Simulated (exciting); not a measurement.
## LaTl: 7 runs along one coordinate

System: LaTl (2 atoms in the cell).
Method: Kohn-Sham DFT of a periodic cell, PBEsol, all-electron LAPW+lo, shipped species files, no spin polarisation (exciting sodium).

The 7 runs differ only in the geometry, by an even scaling of the cell at fixed fractional positions. The structure derives from an entry of the Crystallography Open Database.

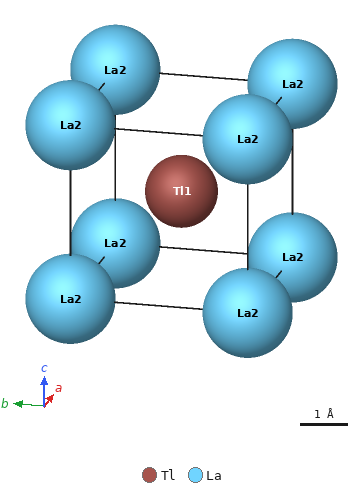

Figure 1. The structure of run 4 (spheres-only view of the cell of the calculation, seen at an oblique angle; atoms are numbered from 1 in the order of the input). An atom can appear more than once, as a periodic image.

**Input of run 4**
```
<input>
  <title>LaTl</title>
  <structure speciespath="./" tshift="false">
    <crystal scale="1">
      <basevect>7.437962026527 0.000000000000 0.000000000000</basevect>
      <basevect>0.000000000000 7.437962026527 0.000000000000</basevect>
      <basevect>0.000000000000 0.000000000000 7.437962026527</basevect>
    </crystal>
    <species speciesfile="Tl.xml" rmt="2.3">
      <atom coord="0.500000000000 0.500000000000 0.500000000000"/>
    </species>
    <species speciesfile="La.xml" rmt="2.3">
      <atom coord="0.000000000000 0.000000000000 0.000000000000"/>
    </species>
  </structure>
  <groundstate do="fromscratch" ngridk="7 7 7" rgkmax="9.5" gmaxvr="14" lmaxapw="10" lmaxmat="10" lmaxvr="8" xctype="GGA_PBE_SOL" stype="Fermi Dirac" swidth="0.00183747" nempty="16" ValenceRelativity="iora*" epsengy="1e-05" epspot="1e-05" maxscl="60" tforce="true" outputlevel="normal"/>
</input>
```

Command:
```bash
OMP_NUM_THREADS=1 exciting_smp
```

Lattice vectors (Å) and fractional positions of run 4:
```
   3.936000    0.000000    0.000000
   0.000000    3.936000    0.000000
   0.000000    0.000000    3.936000
Tl  0.500000  0.500000  0.500000
La  0.000000  0.000000  0.000000
```

Run 6 has the same physical settings and fractional positions; its lattice vectors (Å) are:
```
   3.987795    0.000000    0.000000
   0.000000    3.987795    0.000000
   0.000000    0.000000    3.987795
```

**Results, with one run withheld**

```tsv
run	volume per atom (Å³)	free energy per atom, from the lowest run given (meV)
1	28.659	12.85
2	29.269	3.84
3	29.879	0.00
4	30.488	0.36
5	31.098	4.64
6	31.708	?
7	32.318	23.53
```

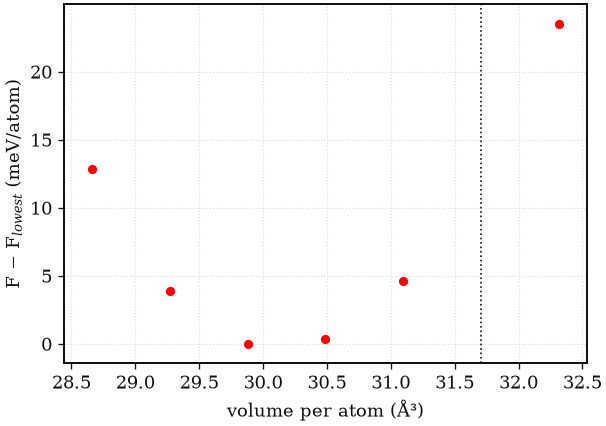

Figure 2. Free energy per atom of the runs given; the dotted line marks run 6.

What should run 6 give?

A cubic polynomial in V^(−2/3) (the Birch–Murnaghan form), fitted to the 6 runs given, misses them by at most 0.08 meV per atom. With x = V^(−2/3) − 0.10301 Å⁻², it reads F = −0.3133 − 619.67 x + 1.0776e+06 x² + 2.8834e+06 x³ (meV per atom). At run 6 it gives 12.53 meV per atom, and the run itself gives 12.34. The fit has its minimum at 30.121 Å³ per atom, where V d²F/dV² gives 54.5 GPa: the bulk modulus at this level, since symmetry fixes the shape and the positions.

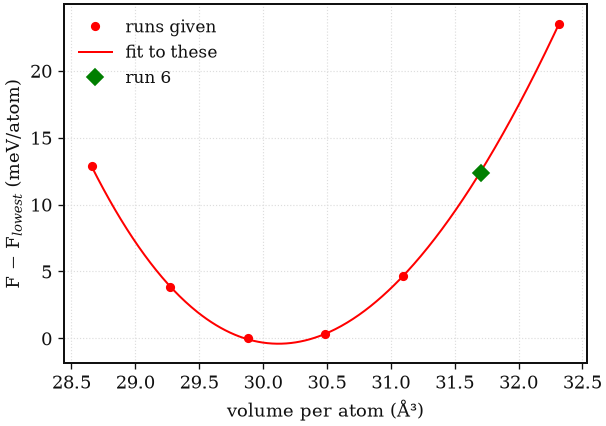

Figure 3. The fit and the withheld run.

**Some lines of the output (run 6)**
```
[...]
 DOS at Fermi energy (states/Ha/cell)       :        34.35968300
 Absolute change in total energy   (target) :  0.312310E-03  ( 0.100000E-04)
 Total energy                               :    -28777.50712329
 Fermi energy                               :         0.32284237
 DOS at Fermi energy (states/Ha/cell)       :        34.35971656
 Absolute change in total energy   (target) :  0.238922E-04  ( 0.100000E-04)
 Total energy                               :    -28777.50713111
 DOS at Fermi energy (states/Ha/cell)       :        34.35970732
 Absolute change in total energy   (target) :  0.781673E-05  ( 0.100000E-04)
 Total energy                               :    -28777.50713039
 DOS at Fermi energy (states/Ha/cell)       :        34.35970960
 Absolute change in total energy   (target) :  0.718410E-06  ( 0.100000E-04)
 Total energy                               :    -28777.50713133
 DOS at Fermi energy (states/Ha/cell)       :        34.35971003
```

Notes: Spin–orbit coupling is left out, which matters for Tl.

Wall times with 2 atoms in the input: PBEsol equation of state (6 runs), 65 to 86 s each; PBEsol single point, 83 s. They ran on one thread of Intel Xeon 6975P-C (Granite Rapids). The times give a sense of scale, and aren't a controlled comparison. The hosts were shared with other jobs.
